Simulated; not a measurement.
# V_Ga-H in Ga2O3 (R-3c), charge −2, part 2 of 2

One charge state (−2) of a complex in Ga2O3 (R-3c), run in a cell of 80 host atoms with 1 Ga taken out and 1 H put in.

Plane-wave PAW DFT, PBEsol; relaxation and single points of a defect supercell at fixed charge in a uniform background.

So far. Step 2 (Geometry, PBEsol): Neighbours of the added atoms: H80: O35 0.99, O57 2.21, O66 2.35 Å.

**3. Single point on the relaxed structure**

Level of this step: plane-wave PAW DFT, PBEsol; single point of a charged defect supercell on the structure relaxed with PBEsol; PAW set soft_1.

The relaxed structure is kept and the sampling changed to a 2×2×2 shifted mesh. This run also reports how far each state near the gap is spread.

The sampling is now a 2×2×2 shifted mesh.

qm2.point/input.yaml reads:

```yaml
crystal:
  checkpoint: "../qm2.relax.run"
  host: checkpoint
total_charge: -2
basis:
  ecutwfc: 420
  xc_grid: 2
hamiltonian:
  xc: pbesol
  pseudopotentials: { kind: paw, paw: { folder: soft_1 }, xc_functional: pbe }
kpoints:
  mp_grid: { grid: [2, 2, 2], shift: [0.5, 0.5, 0.5] }
scf:
  occupations: { method: fermi_dirac, width: 0.01 }
  max_iter: 80
output:
  forces: true
  eigenvalues: true
  charged_corrections:
    epsilon: [4.48, 4.48, 4.34]
    static_epsilon: [13.08, 13.08, 18.82]
    defect_position: [0.572138, 0.572138, 0.572138]
  eigenstates: { localisation: true }
  populations: true
  band_densities: [{ bands: [v1, v1] }, { bands: [c1, c1] }]
  write_density: true
  write_potential: true
  volumetric_format: npy
checkpoint:
  read: "../qm2.relax.run"
  write: "../qm2.point.run"
  compress: false
  write_wavefunctions: false
  write_every: 100000
```

Command:

```sh
$ dft run input.yaml --threads 4 --pin off --max-ram 15073MiB --backend cpu --events-out ev --progress --plain --runs-dir out
```

Numbers of over 12 decimals in the logs are rounded to 6 here.

The log of the run:

```text
[...]
crystal.checkpoint: the structure is that of <dir>, a `relax` run, at its step 6: its result, under pbesol at a charge of -2 e; 80 atoms read, 0 with a starting moment; crystal.structure_sha256 for this input is
[...]
Crystal: 80 atoms, lattice volume = 776.784 Å³
Basis set: ecut = 420 eV, 15215 PW (Γ), exchange–correlation on 144×144×144 points (8 copies of the dense FFT grid, shifted against one another)
Bands: 427, of which v1, the nominal top of the filled ones, is band 347 counted from 1 (346 counted from 0)
Symmetry: 1 space group operations
[...]
k-points: 4 of 8 (time reversal used)
[...]
Stability of the state it starts from, as read at its close in the unpolarized treatment: not read negative (Ritz values of 1 − χ₀K, real part plus size of imaginary part, from 1.0 to 1.4, by its mixing steps under no symmetry)
[...]
iter 1 solved again at ethr=7.94e-7 eV; its pass at ethr=3.10e-3 eV (dr2=5.51e-3 eV) is discarded
[...]
SCF iter   7: F=-142982.576788 eV  HF=-142982.576788 eV  |F-HF|=3.56e-8  |Δ(HF+E_count)|=   5.00e-8  Δρ=2.71e-6  dr2=4.37e-8  ethr=1.44e-11  ⟨swp⟩=9.2  Hψ=10653  notcnv=0
SCF 1 converged in 7 iterations: F = -142982.576788 eV  dr2 = 4.37e-8
[...]
SCF converged after 7 iterations
Free energy (F): -142982.576788 eV
[...]
Internal energy: -142982.576788 eV  (E = F + TS)
E sigma→0 (E₀):  -142982.576788 eV
Fermi energy:    10.445622 eV
[...]
--- Forces (eV/Å), atoms counted from 1 ---
  atom   1  Ga     0.00054174    -0.00048669    -0.00627154
  atom   2  Ga    -0.00066075    -0.00100536     0.00183889
  [... 8 atoms left out ...]
  atom  11  Ga    -0.00463135     0.00323276    -0.00438118
  [... 23 atoms left out ...]
  atom  35  O     -0.04596840     0.02244104    -0.00541946
  [... 3 atoms left out ...]
  atom  39  O      0.02055494     0.01255361    -0.01594187
  [... 1 atom left out ...]
  atom  41  Ga    -0.00319599    -0.00197802    -0.00286880
  [... 15 atoms left out ...]
  atom  57  O     -0.02229981     0.00177502     0.02054296
  [... 2 atoms left out ...]
  atom  60  O     -0.02215813     0.00534676    -0.01536343
  [... 5 atoms left out ...]
  atom  66  O      0.01909449    -0.02398885     0.01769552
  [... 1 atom left out ...]
  atom  68  O      0.00885814    -0.02589173    -0.00812691
  [... 4 atoms left out ...]
  atom  73  Ga    -0.00138752     0.00508953     0.00057068
  [... 6 atoms left out ...]
  atom  80  H      0.05499090    -0.00670336    -0.00025403
  max |Σ_I F_I| component: 1.05e-5 eV/Å
[...]
F Makov-Payne    = n/a  (the rows are of the electrons' constant alone; dft place-levels tells what screens the charge)
[...]
--- Band table (eV) ---
[...]
[... further k-points left out ...]
--- Löwdin populations: 80 sites ---
  site symbol       q [e]
     0     Ga     11.9991
     1     Ga     12.0000
  [... 8 atoms left out ...]
    10     Ga     11.9954
  [... 23 atoms left out ...]
    34      O      6.5975
  [... 3 atoms left out ...]
    38      O      6.6824
  [... 1 atom left out ...]
    40     Ga     11.9927
  [... 15 atoms left out ...]
    56      O      6.6887
  [... 2 atoms left out ...]
    59      O      6.6760
  [... 5 atoms left out ...]
    65      O      6.6902
  [... 1 atom left out ...]
    67      O      6.6797
  [... 4 atoms left out ...]
    72     Ga     11.9956
  [... 6 atoms left out ...]
    79      H      0.5897
  spilling = 0.002628 (of n_electrons = 694.000000)
--- Band densities, each state counted as filled ---
  window                                       electrons  max residual (eV)  cut levels
  bands: [v1, v1]                               2.000000             2.6e-9           0
  bands: [c1, c1]                               2.000000             7.8e-5           0
```

Run time: 2.4 min. Hardware: 4 threads of Arm Neoverse V1, shared host; peak memory 5.7 GiB.

Reading the cycles: dr2 is the Hartree energy of the density residual (eV), the measure of convergence; HF is the Harris–Foulkes estimate of the energy, which meets the free energy F at convergence.

Under PBEsol at a 2×2×2 shifted mesh the largest force component on this structure is 0.05 eV/Å.

States next to the filling edge at the first k-point, on the run's own zero (eigenstates.tsv). The participation number counts the atoms that a state is spread over, of 80; bands count from 0.

```csv
spin,band,energy (eV),occupation,participation,largest share on,share
both,341,8.556,2.00,29.0,O57,0.08
both,342,8.632,2.00,12.9,O57,0.21
both,343,8.790,2.00,10.0,O68,0.23
both,344,8.826,2.00,7.9,O39,0.27
both,345,8.883,2.00,4.5,O60,0.45
both,346,9.006,2.00,7.4,O66,0.27
both,347,11.878,0.00,78.8,Ga3,0.02
both,348,13.680,0.00,78.5,Ga2,0.02
both,349,14.735,0.00,52.6,Ga24,0.05
both,350,14.762,0.00,56.6,Ga14,0.05
both,351,14.769,0.00,53.9,Ga3,0.05
```

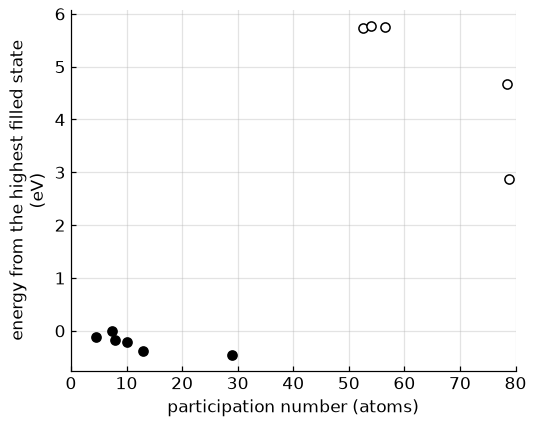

States next to the filling edge at the first k-point: energy against spread. Filled marks are occupied, open marks empty.

Under PBEsol at the first k-point of a 2×2×2 shifted mesh, the highest filled state is spread over 7 of 80 atoms, and the lowest empty one, 2.87 eV above it, is spread over 79 of 80 atoms.

Valence electrons by atom (Löwdin), nearest atoms first, with the excess over far atoms of the same element, which can also hold differences between inequivalent host sites (the log counts sites from 0):

```csv
atom,distance from the centre (Å),electrons,excess
H80,1.05,0.590,-
O35,1.92,6.597,-0.060
O57,2.02,6.689,0.032
O66,2.03,6.690,0.033
O39,2.20,6.682,0.025
O68,2.21,6.680,0.023
O60,2.22,6.676,0.019
Ga73,2.63,11.996,-0.003
```

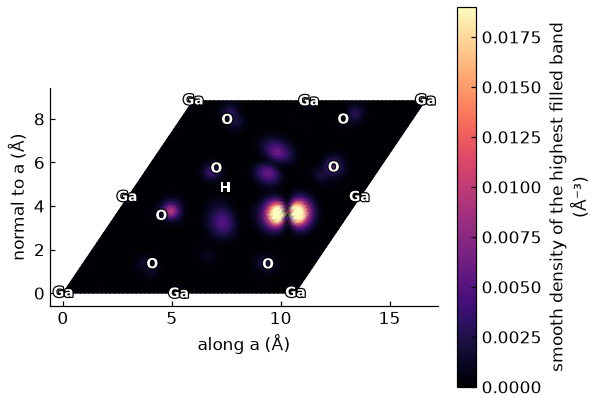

Smooth density of the highest filled band in the ab plane at fractional z = 0.572, through the centre, with atoms of Ga and O and H within 0.45 Å of it.

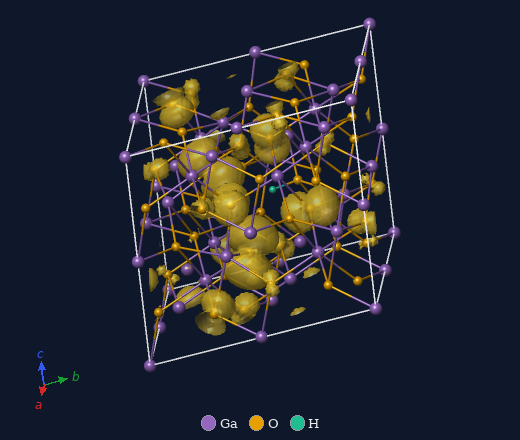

Surface of smooth density of the highest filled band = 0.015 Å⁻³, which holds about 70 % of the integral of its size. Bonds to atoms that aren't drawn are left out.

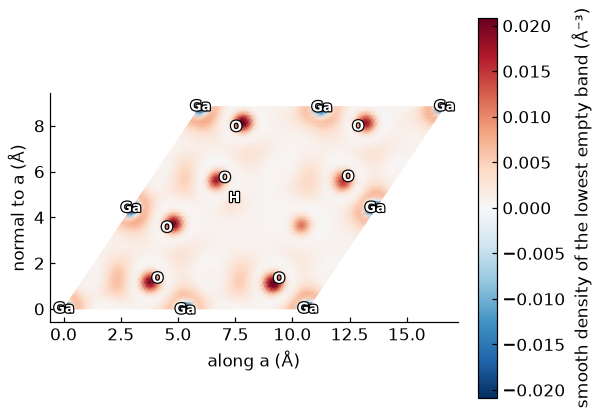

Smooth density of the lowest empty band in the ab plane at fractional z = 0.572, through the centre, with atoms of Ga and O and H within 0.45 Å of it.

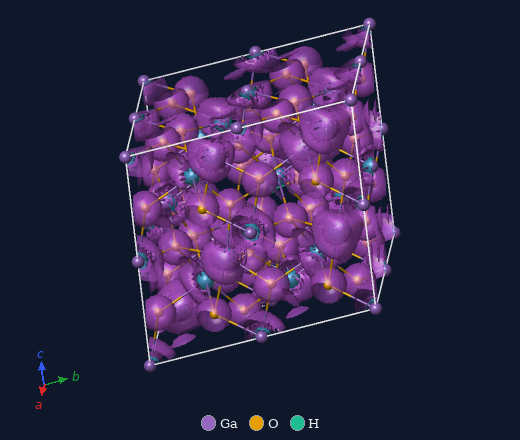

Surfaces of smooth density of the lowest empty band = ±0.0052 Å⁻³, which hold about 50 % of the integral of its size. The two colours are the two signs. Bonds to atoms that aren't drawn are left out.

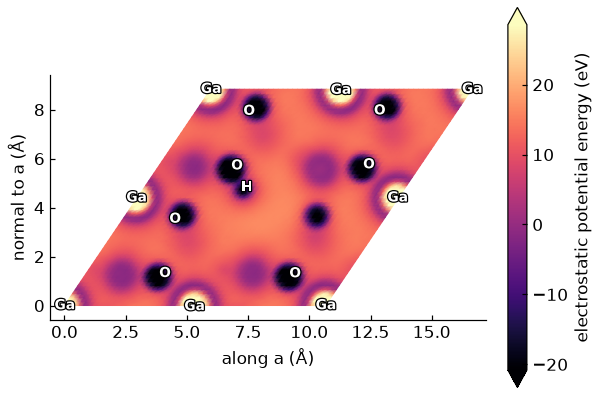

Electrostatic potential energy in the ab plane at fractional z = 0.572, through the centre, with atoms of Ga and O and H within 0.45 Å of it. With pseudopotentials it is smooth inside the atoms' cores, unlike the true potential.

From the caveats of place-levels on the PBEsol run of this state at a 2×2×2 shifted mesh, each cut to its opening words:

- charge −2: it parts from the run at its places by a charge that spreads by about 2.7 Å along one vector (1.4 Å or more is wide), by its potential at epsilon [4.48, 4.48, [...]
- charge −2: its displacements don't fall off away from the defect: farther atoms stand 0.024 Å off the host's places

**4. Summary of results**

* charge: −2
* total moment: none, the run has no spin polarisation
* energy gained in the first finished relaxation of this state as set up: 3.45 eV, from the start as set up
* largest displacement from the places given at the start: 0.37 Å
* atoms nearest to the centre: H 1.05, O 1.92, O 2.02, O 2.03, O 2.20, O 2.21, O 2.22 Å
* highest filled state at the first k-point: spread over 7 of 80 atoms
* lowest empty state at the first k-point: 2.87 eV above it, spread over 79 of 80 atoms

**Reading.** At charge −2 the cell relaxes by 3.45 eV from its start (a figure that depends in part on that start) in its first finished relaxation; after the last one (PBEsol) atoms stand up to 0.37 Å from the places given at the start; at the first k-point the highest filled state is spread over 7 of 80 atoms and the lowest empty one lies 2.87 eV above it. place-levels (PBEsol) holds charge −2 at 0 μB (lowest) and 2 μB (3.65 eV over the lowest), and puts (−1/−2) at 0.72 eV above the valence top, with a gap of 2.70 eV. The energy fell by 3.446 eV from the randomly displaced start; against the sites as typed, H80 ends farthest off, by 0.37 Å, once the mean shift is taken out. Against a neutral run at the same places, place-levels reads the difference in charge as wide (2.73 Å where it is widest against the cell, wide from 1.43 Å); the carrier so read can be that of either run. What this leaves open: PBEsol makes the gap too small and tends to spread out bound carriers.

[Logs are printed without paths, hosts, clocks, repeated set-up lines and the standing remarks that a program may print on its own settings, such as how far it seeks lower states.]

[Hosts, paths, dates, database ids (printed as entryN), source tags and the programs' standing remarks are cut or masked in the printed files.]

[A defect's name tells the site on which it was built; relaxed atoms can leave that site.]

[For some hosts the program warned that the k-mesh of the response run may be too coarse for force constants and the static dielectric constant; such warnings are not shown here.]
